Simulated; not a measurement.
# Monolayer MoS2 with one adsorbed Si in a 2 × 2 cell: relaxation and tunnelling images

Aim: relax monolayer MoS2 with one adsorbed Si in a 2 × 2 cell, then simulate its STM images at several biases, and see how charge moves on adsorption.

Method: DFT PBE+D3(BJ), scalar-relativistic, plane waves, PAW.

## Step 1: Starting point

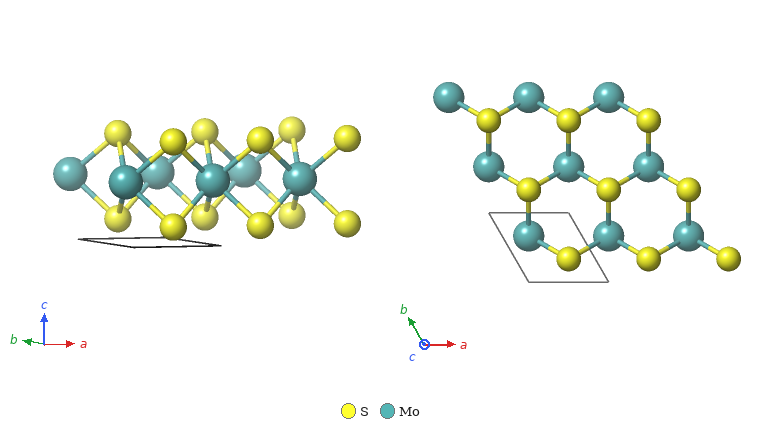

The starting structure, seen from the side (left, normal up) and from above (right) (sulfur yellow, molybdenum teal; 3×3 surface cells (two deep in side views), with atoms on the cell's edges repeated; the outline under the slab is one cell, and the vacuum is left out).

As a file:

```
S Mo
1.0
     3.18402    0.00000    0.00000
    -1.59201    2.75744    0.00000
     0.00000    0.00000   21.10328
S Mo
2 1
Direct
  0.66667 0.33333 0.42647
  0.66667 0.33333 0.57353
  0.33333 0.66667 0.49998
```

Free-standing sheet.

## Step 2: Relaxing the sheet and its cell in the plane

input.yaml reads:

```yaml
crystal:
  lattice:
    - [3.18401552, 0.0, 0.0]
    - [-1.59200776, 2.75743833, 0.0]
    - [0.0, 0.0, 21.1032848747]
  atoms:
    - { symbol: S, position: [0.66666667, 0.33333334, 0.4264738904] }
    - { symbol: Mo, position: [0.33333333, 0.66666666, 0.49998388], spin: 1.0 }
    - { symbol: S, position: [0.66666667, 0.33333334, 0.5735261096] }
basis:
  ecutwfc: 420.0
  fft_grid_basis: typed
kpoints:
  mp_grid: { grid: [12, 12, 1] }
hamiltonian:
  xc: pbe
  dispersion: d3bj
  pseudopotentials: { kind: paw }
scf:
  occupations: { method: gaussian, width: 0.05 }
output:
  forces: true
  eigenvalues: true
  populations: true
  stress: true
efield:
  axis: 3
  dipole_correction: true
  ramp_width: 0.04
magnetization:
  spin_polarized: true
relax:
  adjacent_minimum: "off"
  f_tol: 0.02
  max_steps: 60
  cell: { fix: [c, alpha, beta], stress_tol: 0.05 }
```

Command:

```sh
> dft run input.yaml --threads 4 --pin off --max-ram 8847MiB --backend cpu --events-out ev --progress --plain --runs-dir out
```

Output (excerpt; [...] marks lines left out):

```text
Warning: RAYON_NUM_THREADS=4 ignored (pool sized by the plan → 4); use --threads N
[...]
Pseudopotentials: kind: paw
Pseudopotential: S, paw, valence charge 6, recommended cutoff 420 eV (normal), S.paw
Pseudopotential: Mo, paw, valence charge 14, recommended cutoff 420 eV (normal), Mo.paw
Functional definition: PBE
[...]
Crystal: 3 atoms, lattice volume = 185.281 Å³
Basis set: ecut = 420 eV, 3623 PW (Γ), exchange–correlation on 48×48×288 points (8 copies of the dense FFT grid, shifted against one another)
Bands: 18, of which v1, the nominal top of the filled ones, is band 13 counted from 1 (12 counted from 0)
Symmetry: 6 space group operations
k-points: 19 of 144 (time reversal used)
[...]
Starting moments: Σ|m| = 1 μB on 1 of 3 sites
[...]
WARN: the starting moments were not kept: the SCF closed with an absolute magnetisation of 4.2e-6 μB, where they sum to 1 μB in size (1 site). That is at most 0.1 of that sum. Measured as dr2_m measures the in/out step, that magnetisation stands 1.9e-12 eV from none, at or under the [...]
--- Relaxed structure (3 steps of the walk, 3 accepted, 1 SCFs on fresh bases) ---
  F+E_penalty+E_count = -6763.76525784 eV   max|allowed force component| = 7.933e-3 eV/Å   (the final SCF, on the basis selected at the relaxed cell)
  cell:  # Å, volume = 181.8688 Å³
    - [3.1545593193717805, 0.0, -1.6014827084306492e-81]
    - [-1.5772796596858902, 2.73192850832091, -5.005230071127575e-81]
    - [-1.0614441287533455e-80, -4.4434382343616265e-80, 21.1032848747]
  atoms:
    - { symbol: S, position: [0.6666666666666666, 0.3333333333333335, 0.4257096259293342] }
    - { symbol: Mo, position: [0.3333333333333334, 0.6666666666666669, 0.4999939095469716] }
    - { symbol: S, position: [0.6666666666666666, 0.3333333333333335, 0.5742803445236939] }
--- Löwdin populations: 3 sites ---
  site symbol       q [e]    m [muB]
     0      S      6.0589     0.0000
     1     Mo     13.6776    -0.0000
     2      S      6.0590     0.0000
  spilling = 0.007866 (of n_electrons = 26.000000)
```

It took 20 s on 4 threads of Arm Neoverse V1, shared host; peak memory 0.53 GiB.

Step by step:

```csv
step,energy from step 1 (eV/cell),largest force component (eV/Å)
1,0.0000,0.1155
2,-0.0018,0.2336
3,-0.0089,0.0080
4,-0.0088,0.0079
```

Step 1 is the start. Step 4 repeats the geometry before it on a plane-wave basis chosen anew for that cell, so its energy need not be comparable with the rows above.

|  | before | after | change |
| --- | --- | --- | --- |
| a (Å) | 3.184 | 3.155 | -0.9 % |
| b (Å) | 3.184 | 3.155 | -0.9 % |
| γ (°) | 120.00 | 120.00 | +0.0 % |
| thickness between outer atoms (Å) | 3.103 | 3.135 | +1.0 % |

A dipole layer in the vacuum cancels the field that periodic copies would set up if the slab's two faces differ.

Read from this run: gap on the mesh 1.78 eV.

## Step 3: The cell for the images

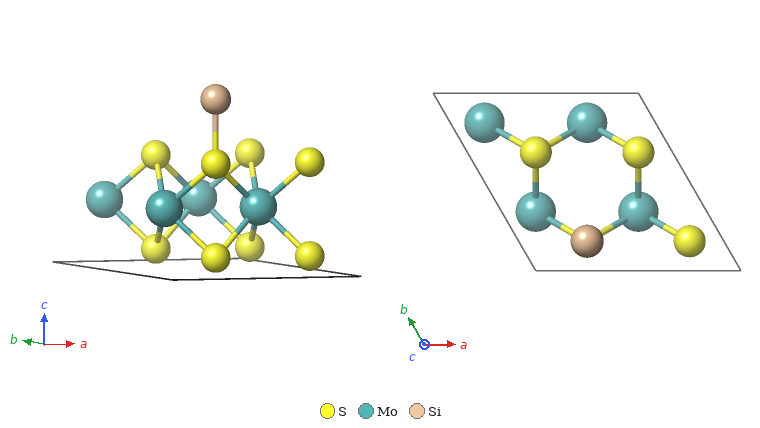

Si at a top S site before relaxation, seen from the side (left, normal up) and from above (right); sulfur yellow, molybdenum teal, silicon light orange. 1×1 surface cells are drawn, with atoms on the cell's edges repeated; the outline under the slab is one cell, and the vacuum is left out.

## Step 4: Relaxing the atoms

input.yaml reads:

```yaml
crystal:
  lattice:
    - [6.3091186387, 0.0, 0.0]
    - [-3.1545593194, 5.4638570166, 0.0]
    - [0.0, 0.0, 23.2953301985]
  atoms:
    - { symbol: S, position: [0.3333333333, 0.1666666667, 0.3863435256] }
    - { symbol: S, position: [0.3333333333, 0.6666666667, 0.3863435256] }
    - { symbol: S, position: [0.8333333333, 0.1666666667, 0.3863435256] }
    - { symbol: S, position: [0.8333333333, 0.6666666667, 0.3863435256] }
    - { symbol: Mo, position: [0.1666666667, 0.3333333333, 0.4536378025] }
    - { symbol: Mo, position: [0.1666666667, 0.8333333333, 0.4536378025] }
    - { symbol: Mo, position: [0.6666666667, 0.3333333333, 0.4536378025] }
    - { symbol: Mo, position: [0.6666666667, 0.8333333333, 0.4536378025] }
    - { symbol: S, position: [0.3333333333, 0.1666666667, 0.5209340282] }
    - { symbol: S, position: [0.3333333333, 0.6666666667, 0.5209340282] }
    - { symbol: S, position: [0.8333333333, 0.1666666667, 0.5209340282] }
    - { symbol: S, position: [0.8333333333, 0.6666666667, 0.5209340282] }
    - { symbol: Si, position: [0.3333333333, 0.1666666667, 0.6136564744], spin: 2.0 }
basis:
  ecutwfc: 420.0
  fft_grid_basis: typed
kpoints:
  mp_grid: { grid: [6, 6, 1] }
hamiltonian:
  xc: pbe
  dispersion: d3bj
  pseudopotentials: { kind: paw }
scf:
  occupations: { method: gaussian, width: 0.05 }
output:
  forces: true
  eigenvalues: true
  populations: true
efield:
  axis: 3
  dipole_correction: true
  ramp_width: 0.04
magnetization:
  spin_polarized: true
relax:
  adjacent_minimum: "off"
  f_tol: 0.04
  max_steps: 40
```

Command:

```sh
> dft run input.yaml --threads 4 --pin off --max-ram 8847MiB --backend cpu --events-out ev --progress --plain --runs-dir out
```

Output:

```text
Warning: RAYON_NUM_THREADS=4 ignored (pool sized by the plan → 4); use --threads N
Engine: dft, aarch64-unknown-linux-gnu
Pseudopotentials: kind: paw
Pseudopotential: S, paw, valence charge 6, recommended cutoff 420 eV (normal), S.paw
Pseudopotential: Mo, paw, valence charge 14, recommended cutoff 420 eV (normal), Mo.paw
Pseudopotential: Si, paw, valence charge 4, recommended cutoff 420 eV (normal), Si.paw
Functional definition: PBE
  parameter kappa = 0.804
  parameter beta = 0.06672455060314922
  exchange = pbe_x(kappa = kappa, mu = beta*pi^2/3)
  correlation = pbe_c(beta = beta)
Crystal: 13 atoms, lattice volume = 803.039 Å³
Basis set: ecut = 420 eV, 15701 PW (Γ), exchange–correlation on 90×90×320 points (8 copies of the dense FFT grid, shifted against one another)
Bands: 68, of which v1, the nominal top of the filled ones, is band 54 counted from 1 (53 counted from 0)
Symmetry: 6 space group operations
k-points: 7 of 36 (time reversal used)
Non-local potential: S, projectors of the file, l = 0: 2, l = 1: 2, l = 2: 2
Non-local potential: Mo, projectors of the file, l = 0: 3, l = 1: 2, l = 2: 2, l = 3: 1
Non-local potential: Si, projectors of the file, l = 0: 2, l = 1: 2, l = 2: 2
PAW form: soft (Blöchl's): semilocal exchange-correlation on the pseudo side does not see the compensation charge
PAW one-centre angular grid: S, 110 points (default); XC on 64 Gauss nodes
PAW one-centre angular grid: Mo, 590 points (default); XC on 64 Gauss nodes
PAW one-centre angular grid: Si, 110 points (default); XC on 64 Gauss nodes
Initial density: superposition of atomic densities (neutral atoms: chi_scale 0, normalization atom)
Starting moments: Σ|m| = 2 μB on 1 of 13 sites
Initial wavefunctions: pseudopotential atomic-orbital guess
Functional: x = pbe(κ = 0.804, μ = 0.2195149727645171), c = pbe(β = 0.06672455060314922)
SCF iter   1: F=—  HF=-27693.358923 eV  |F-HF|=—  |Δ(HF+E_count)|=         —  Δρ=2.33e-2 (↑2.18e-2 ↓2.33e-2)  dr2=2.45e1  dr2_m=5.08e-2  M=2.000 μB ∫|m|=2.019 μB  β_m=1.00  ethr=3.10e-3  p=0.000 e·Å  D=2.65e-7 V/Å  ΔV_dip=-0.00 eV  dr2_dipole=7.89e-3  V_vac-E_F(+/−)=4.90/4.90 eV  ⟨swp⟩=8.4  Hψ=4471  notcnv=0
Mixer restart at iter 1: flushing history
efield: sawtooth ramp at fractional position 0.9800 (placed from the atoms, in the widest stretch of the axis that holds none; the zero of the levels goes with the place), width 0.0400; the density the first Hamiltonian is built on has a dipole p = 0.000 e·Å; the dipole correction subtracts the counter field D = 2.65e-7 V/Å, which shifts the + side's vacuum level by -0.00 eV against the − side's; the planar-averaged density in the ramp window peaks in size at 1.5e-6 e/Å³
preconditioner: auto → Resta (q_TF=auto, 1.953 Å⁻¹)  ε∞=2.8  [insulator: Δε(μ)=0.271 eV  Ē_g=8.545 eV  σ=0.050 eV  W_gap=1.00  n_scr=80 (ndim 8)  ℏωp=11.4 eV  f_vac=0.655  D(μ)=0.00/eV (n_scr^D=0)  ε∞_Penn≈2.8  vacuum switching on, ρ_ref=5.3e-3 e/Å³]
spin=Collinear: Resta preconditioning applied to the charge; magnetization (m = ρ↑ − ρ↓) channel mixes plain (no charge-response kernel on spin).
SCF iter   2: F=—  HF=-27688.853869 eV  |F-HF|=—  |Δ(HF+E_count)|=    4.51e0  Δρ=8.28e-3 (↑8.18e-3 ↓8.28e-3)  dr2=4.10e0  dr2_m=1.63e-2  M=1.972 μB ∫|m|=2.011 μB  β_m=1.00  ethr=3.10e-3  p=0.038 e·Å  D=8.53e-3 V/Å  ΔV_dip=-0.20 eV  dr2_dipole=6.67e-2  V_vac-E_F(+/−)=5.27/5.46 eV  ⟨swp⟩=3.1  Hψ=2008  notcnv=0  defer=99  κ⁻¹=1.0e0(r=1)
density mixer auto → broyden: gapped, with many states about μ (density of states about μ 0.73 of a free-electron gas's, 80 screened modes)
SCF iter   3: F=—  HF=-27688.259594 eV  |F-HF|=—  |Δ(HF+E_count)|=   5.94e-1  Δρ=6.20e-3 (↑6.20e-3 ↓6.20e-3)  dr2=1.21e0  dr2_m=2.02e-3  M=2.000 μB ∫|m|=2.092 μB  β_m=1.00  ethr=3.10e-3  p=0.125 e·Å  D=2.82e-2 V/Å  ΔV_dip=-0.66 eV  dr2_dipole=1.01e-2  V_vac-E_F(+/−)=4.67/5.33 eV  ⟨swp⟩=2.3  Hψ=1179  notcnv=0  defer=96  κ⁻¹=4.4e-2(r=2)
SCF iter   4: F=—  HF=-27688.032257 eV  |F-HF|=—  |Δ(HF+E_count)|=   2.27e-1  Δρ=3.23e-3 (↑3.23e-3 ↓3.18e-3)  dr2=2.57e-1  dr2_m=1.08e-4  M=2.000 μB ∫|m|=2.150 μB  β_m=1.00  ethr=1.12e-3  p=0.082 e·Å  D=1.84e-2 V/Å  ΔV_dip=-0.43 eV  dr2_dipole=2.14e-3  V_vac-E_F(+/−)=4.53/4.95 eV  ⟨swp⟩=2.1  Hψ=1469  notcnv=0  defer=96  κ⁻¹=1.7e-2(r=3)
SCF iter   5: F=—  HF=-27688.016363 eV  |F-HF|=—  |Δ(HF+E_count)|=         —  Δρ=1.98e-3 (↑1.98e-3 ↓1.94e-3)  dr2=8.59e-2  dr2_m=5.54e-5  M=2.000 μB ∫|m|=2.162 μB  β_m=1.00  ethr=2.38e-4  p=0.087 e·Å  D=1.96e-2 V/Å  ΔV_dip=-0.46 eV  dr2_dipole=5.92e-3  V_vac-E_F(+/−)=4.46/4.92 eV  ⟨swp⟩=2.4  Hψ=1588  notcnv=0  defer=102  κ⁻¹=1.7e-2(r=3)
SCF iter   6: F=—  HF=-27688.019254 eV  |F-HF|=—  |Δ(HF+E_count)|=   2.89e-3  Δρ=1.24e-3 (↑1.22e-3 ↓1.24e-3)  dr2=3.16e-2  dr2_m=4.39e-5  M=2.000 μB ∫|m|=2.158 μB  β_m=1.00  ethr=7.96e-5  p=0.060 e·Å  D=1.36e-2 V/Å  ΔV_dip=-0.32 eV  dr2_dipole=1.23e-3  V_vac-E_F(+/−)=4.51/4.82 eV  ⟨swp⟩=1.6  Hψ=977  notcnv=0  defer=102  κ⁻¹=3.9e-4(r=4)
SCF iter   7: F=—  HF=-27688.020353 eV  |F-HF|=—  |Δ(HF+E_count)|=   1.10e-3  Δρ=2.63e-4 (↑2.63e-4 ↓2.60e-4)  dr2=3.23e-3  dr2_m=1.14e-5  M=2.000 μB ∫|m|=2.158 μB  β_m=1.00  ethr=2.93e-5  p=0.029 e·Å  D=6.50e-3 V/Å  ΔV_dip=-0.15 eV  dr2_dipole=2.65e-4  V_vac-E_F(+/−)=4.54/4.69 eV  ⟨swp⟩=2.0  Hψ=1504  notcnv=0  defer=103  κ⁻¹=2.8e-5(r=5)
SCF iter   8: F=—  HF=-27688.020673 eV  |F-HF|=—  |Δ(HF+E_count)|=   3.21e-4  Δρ=1.82e-4 (↑1.80e-4 ↓1.82e-4)  dr2=1.18e-3  dr2_m=1.36e-6  M=2.000 μB ∫|m|=2.160 μB  β_m=1.00  ethr=2.99e-6  p=0.034 e·Å  D=7.63e-3 V/Å  ΔV_dip=-0.18 eV  dr2_dipole=4.66e-6  V_vac-E_F(+/−)=4.52/4.69 eV  ⟨swp⟩=2.0  Hψ=1223  notcnv=0  defer=102  κ⁻¹=1.4e-5(r=6)
SCF iter   9: F=—  HF=-27688.020994 eV  |F-HF|=—  |Δ(HF+E_count)|=   3.20e-4  Δρ=8.62e-5 (↑8.62e-5 ↓5.79e-5)  dr2=3.60e-4  dr2_m=8.22e-6  M=2.000 μB ∫|m|=2.162 μB  β_m=1.00  ethr=1.10e-6  p=0.037 e·Å  D=8.43e-3 V/Å  ΔV_dip=-0.20 eV  dr2_dipole=8.38e-5  V_vac-E_F(+/−)=4.48/4.68 eV  ⟨swp⟩=2.1  Hψ=1466  notcnv=0  defer=102  κ⁻¹=1.7e-6(r=7)
SCF iter  10: F=—  HF=-27688.020968 eV  |F-HF|=—  |Δ(HF+E_count)|=   2.55e-5  Δρ=6.15e-5 (↑6.15e-5 ↓5.93e-5)  dr2=9.27e-5  dr2_m=2.89e-7  M=2.000 μB ∫|m|=2.161 μB  β_m=1.00  ethr=3.34e-7  p=0.033 e·Å  D=7.34e-3 V/Å  ΔV_dip=-0.17 eV  dr2_dipole=8.06e-7  V_vac-E_F(+/−)=4.50/4.67 eV  ⟨swp⟩=2.3  Hψ=1389  notcnv=0  defer=102  κ⁻¹=7.3e-7(r=8)
SCF iter  11: F=-27688.020997 eV  HF=-27688.021017 eV  |F-HF|=2.06e-5  |Δ(HF+E_count)|=   4.93e-5  Δρ=1.74e-5 (↑1.74e-5 ↓1.49e-5)  dr2=2.26e-5  dr2_m=7.87e-8  M=2.000 μB ∫|m|=2.161 μB  ethr=3.70e-8  p=0.033 e·Å  D=7.41e-3 V/Å  ΔV_dip=-0.17 eV  dr2_dipole=5.83e-6  V_vac-E_F(+/−)=4.49/4.66 eV  ⟨swp⟩=12.6  Hψ=5267  notcnv=0
SCF 1 converged in 11 iterations: F = -27688.020997 eV  dr2 = 2.26e-5
relax step   1: F+E_penalty+E_count = -27688.02099684 eV  Δ(F+E_penalty+E_count) = +0.000e0 eV  max|allowed force component| = 4.971e-1 eV/Å  Δτ_max = 0.0000 Å  (11 SCF iters, dr2 threshold 4.00e-5 eV, accepted)
[... 17 lines left out ...]
relax step   2: F+E_penalty+E_count = -27688.02395751 eV  Δ(F+E_penalty+E_count) = -2.961e-3 eV  max|allowed force component| = 4.176e-1 eV/Å  Δτ_max = 0.0489 Å  (7 SCF iters, dr2 threshold 1.54e-5 eV, accepted)
[... 11 lines left out ...]
relax step   3: F+E_penalty+E_count = -27688.04580471 eV  Δ(F+E_penalty+E_count) = -2.185e-2 eV  max|allowed force component| = 2.020e-2 eV/Å  Δτ_max = 0.0256 Å  (6 SCF iters, dr2 threshold 1.09e-5 eV, accepted)
[... 11 lines left out ...]
relax step   4: F+E_penalty+E_count = -27688.04580536 eV  Δ(F+E_penalty+E_count) = -6.492e-7 eV  max|allowed force component| = 2.010e-2 eV/Å  Δτ_max = 0.0000 Å  (5 SCF iters, accepted)
SCF converged after 5 iterations
Stability not checked: this state was not tested for a lower state beside it, because the mixer in use, unlike msr1, does not test its closes by its own steps (another_mixer; see scf.mixing.algorithm and scf.lower_state_search)
Magnetization: 2.0000 μB (55.0000 up, 53.0000 down)
Absolute magnetization: 2.1730 μB (∫|ρ↑−ρ↓|, with the PAW one-centre terms)
Spin contamination: 0.0109 ħ² per cell (⟨S²⟩ above its minimum at these occupations)
Per-site moments (μB) at R_I (Å): [(-0.005374524865023653, 0.9924019728271493), (0.008198024252662615, 0.9891780796512745), (0.008198024252662663, 0.9891780796512744), (0.008198024252662653, 0.9891780796512744), (0.1344716650351016, 0.9891780796512745), (0.13447166503510138, 0.9891780796512744), (0.13447166503510166, 0.9891780796512744), (-0.025328092543915368, 0.9933504082365993), (0.003243910395689365, 0.8942850018577638), (0.011150022639037709, 0.9926890050767525), (0.011150022639037721, 0.9926890050767527), (0.011150022639037695, 0.9926890050767531), (0.3211589828681087, 0.8942850018577638)]
Free energy (F): -27688.045805 eV
Harris-Foulkes:  -27688.045805 eV  (|F-HF|=7.84e-9)
Internal energy: -27688.045805 eV  (E = F + TS)
E sigma→0 (E₀):  -27688.045805 eV
Entropy (-TS):   -0.000000 eV (-0.000 meV/atom)
Fermi energy:    -0.007259 eV
Dipole field:    D = 0.008793 V/Å  (p = 0.039022 e·Å, saw-weighted, corrected)
Work function:   Φ+ = 4.4826 eV   Φ− = 4.6874 eV
Levels:          The Fermi level and band energies are counted from a zero that moves with the ramp; work functions are not
--- Per-component energies (eV) ---
  E_band       = -1838.138122
  E_kinetic    = 2663.755424
  E_local      = -81899.844746  (includes V_loc(G=0)·N_el)
  E_nonlocal   = 823.545603
  E_hartree    = 39426.746404
  E_xc         = -1567.725468
  E_vxc        = -1664.522849  (∫ρ·V_xc dr)
  E_paw        = -18118.361081  (= ΣΔE_a)
  E_vpaw       = -615.448412  (= ΣTr[D̂ρ^β])
  E_aug_tail   = 0.000169  (compensation charges beyond the density's cutoff)
  E_efield     = 0.000172  (sawtooth field / dipole correction)
  E_vefield    = 0.896185  (∫n·V_field dr)
  E_ewald      = 30988.087843
  E_disp       = -4.250126  (pairwise vdW)
  E_smearing   = -0.000000  (= −TS)
  E_closure    = 0.000000  (closes the sum)
  Σ components = -27688.045805   (vs F -27688.045805, Δ=0.00e0)
--- Forces (eV/Å), atoms counted from 1 ---
  atom   1  S      0.00000000     0.00000000     0.01635111
  atom   2  S     -0.00931447    -0.00537771     0.01456200
  atom   3  S     -0.00000000     0.01075542     0.01456200
  atom   4  S      0.00931447    -0.00537771     0.01456200
  atom   5  Mo    -0.00812324     0.00468995    -0.02010461
  atom   6  Mo     0.00000000    -0.00937991    -0.02010461
  atom   7  Mo     0.00812324     0.00468995    -0.02010461
  atom   8  Mo     0.00000000    -0.00000000     0.01525706
  atom   9  S      0.00000000     0.00000000     0.00782972
  atom  10  S     -0.00244239    -0.00141011    -0.01362310
  atom  11  S     -0.00000000     0.00282022    -0.01362310
  atom  12  S      0.00244239    -0.00141011    -0.01362310
  atom  13  Si     0.00000000     0.00000000     0.01805894
  max |Σ_I F_I| component: 3.06e-7 eV/Å
--- Band table (eV; the first three rows and the last of 14) ---
  k-point 0 ↑: bands = ["-62.1059", "-62.0677", "-62.0677", "-62.0459", "-36.4491", "-36.4265", "-36.4265", "-36.2711", "-36.2025", "-36.2025", "-36.1647", "-36.1261", "-36.1136", "-36.1136", "-36.0219", "-36.0219", "-15.6585", "-14.5430", "-13.9029", "-13.4676", "-13.4676", "-13.3894", "-13.3536", "-13.3536", "-8.5280", "-7.2649", "-7.2649", "-7.1053", "-6.5715", "-6.2753", "-6.2753", "-6.0779", "-5.3918", "-5.3918", "-5.1216", "-4.4779", "-4.4779", "-4.4208", "-3.8597", "-3.8597", "-3.4984", "-3.3348", "-3.3348", "-3.0431", "-2.7481", "-2.7481", "-2.3281", "-2.3281", "-2.1236", "-2.0921", "-1.9664", "-1.9664", "-1.4183", "-0.1533", "-0.1533", "1.0095", "1.0856", "1.0856", "1.4901", "1.4901", "1.5224", "1.6413", "1.6413", "1.7505", "1.7505", "2.0225", "2.7457", "2.7457"]
[... 3 lines left out ...]
--- Relaxed structure (4 steps of the walk, 4 accepted, 0 SCFs on fresh bases) ---
  F+E_penalty+E_count = -27688.04580536 eV   max|allowed force component| = 2.010e-2 eV/Å
  atoms:
    - { symbol: S, position: [0.3333333333333333, 0.16666666666666669, 0.3869955282742414] }
    - { symbol: S, position: [0.3346981633448483, 0.6673490816724242, 0.38592530431654765] }
    - { symbol: S, position: [0.8326509183275758, 0.16530183665515172, 0.38592530431654765] }
    - { symbol: S, position: [0.8326509183275759, 0.6673490816724242, 0.38592530431654765] }
    - { symbol: Mo, position: [0.16450657180528874, 0.3354934281947113, 0.4532808408622109] }
    - { symbol: Mo, position: [0.16450657180528877, 0.8290131436105775, 0.4532808408622109] }
    - { symbol: Mo, position: [0.6709868563894225, 0.33549342819471123, 0.4532808408622109] }
    - { symbol: Mo, position: [0.6666666666666666, 0.8333333333333334, 0.45392207571063387] }
    - { symbol: S, position: [0.3333333333333333, 0.16666666666666669, 0.5207010360670149] }
    - { symbol: S, position: [0.3329081200465471, 0.6664540600232735, 0.5214384953709684] }
    - { symbol: S, position: [0.8335459399767263, 0.1670918799534529, 0.5214384953709684] }
    - { symbol: S, position: [0.8335459399767264, 0.6664540600232736, 0.5214384953709684] }
    - { symbol: Si, position: [0.3333333333333333, 0.16666666666666669, 0.613765337898929] }
--- Löwdin populations: 13 sites ---
  site symbol       q [e]    m [muB]
     0      S      6.0628    -0.0080
     1      S      6.0552     0.0168
     2      S      6.0552     0.0168
     3      S      6.0552     0.0168
     4     Mo     13.7019     0.1780
     5     Mo     13.7019     0.1780
     6     Mo     13.7019     0.1780
     7     Mo     13.6820    -0.0389
     8      S      5.8977    -0.0269
     9      S      6.0690     0.0164
    10      S      6.0690     0.0164
    11      S      6.0690     0.0164
    12     Si      3.9899     1.3726
  spilling = 0.008233 (of n_electrons = 108.000000)
```

Wall time 99 s (4 threads of Arm Neoverse V1, shared host); peak memory 1.8 GiB.

The steps of the relaxation:

```csv
step,E - E(step 1) (eV/cell),largest force component (eV/Å)
1,0.0000,0.4971
2,-0.0030,0.4176
3,-0.0248,0.0202
4,-0.0248,0.0201
```

Step 1 is the start.

Read from this run: gap on the mesh 0.29 eV (a mesh can miss band crossings, so it may be none); dipole along +c 0.039 e·Å per cell.

[end of part 1 of 3]
